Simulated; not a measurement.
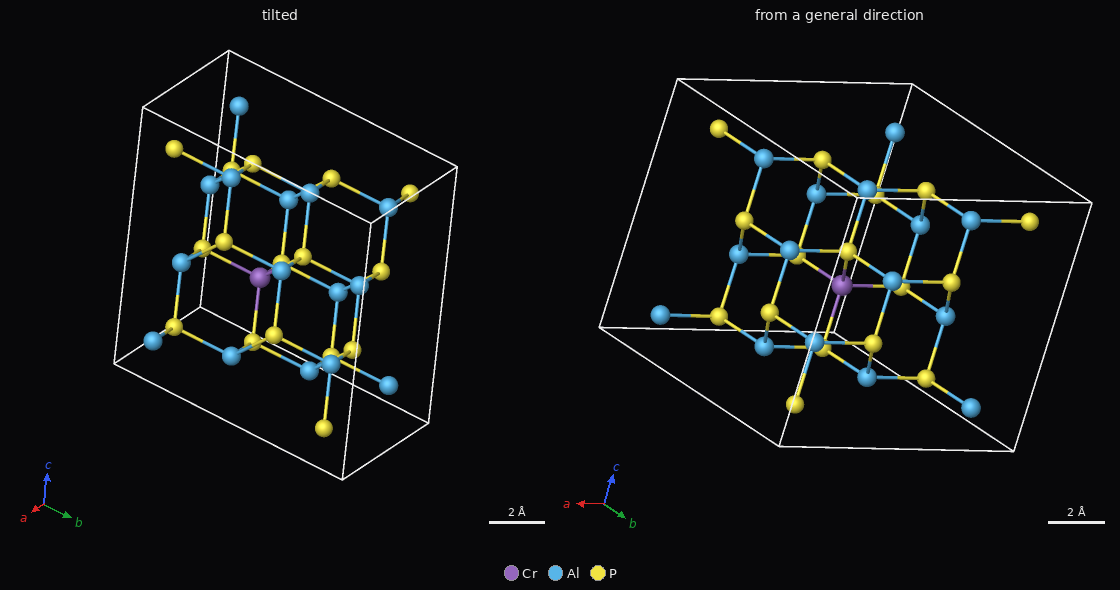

The figure gives a ball-and-stick picture of the atoms, viewed slightly off an axis and from a general direction. The supercell is outlined; an atom on or near a face, edge or corner is repeated at each equivalent position. The host is AlP, in a cell of 32 sites, and the cell carries a charge of -1.

**What imperfection does the supercell contain?**

Chromium on an aluminium site (a substitutional impurity). It is bonded to four P in a tetrahedral arrangement at about 2.4 Å.

Electronic-structure method: unnamed code, DFT PBE, scalar-relativistic, plane waves, PAW. Parameters: an energy cutoff of 420 eV, a 2×2×2 grid in reciprocal space, Gaussian smearing of 0.01 eV, collinear spins.

**Does the defect carry a magnetic moment?**

Yes, 4.0 μB in the cell.

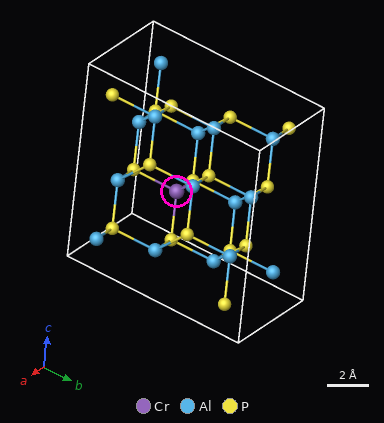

The same cell with a ring at the defect's site.

The atoms were relaxed in the host's cell with DFT PBE, scalar-relativistic, plane waves, PAW.

The PBE relaxation behind this (32 atoms in its input) took 39 s of wall time on 4 threads of Arm Neoverse V1, with a peak memory of 1.6 GiB. The machine was shared with other jobs. The program was a development build.
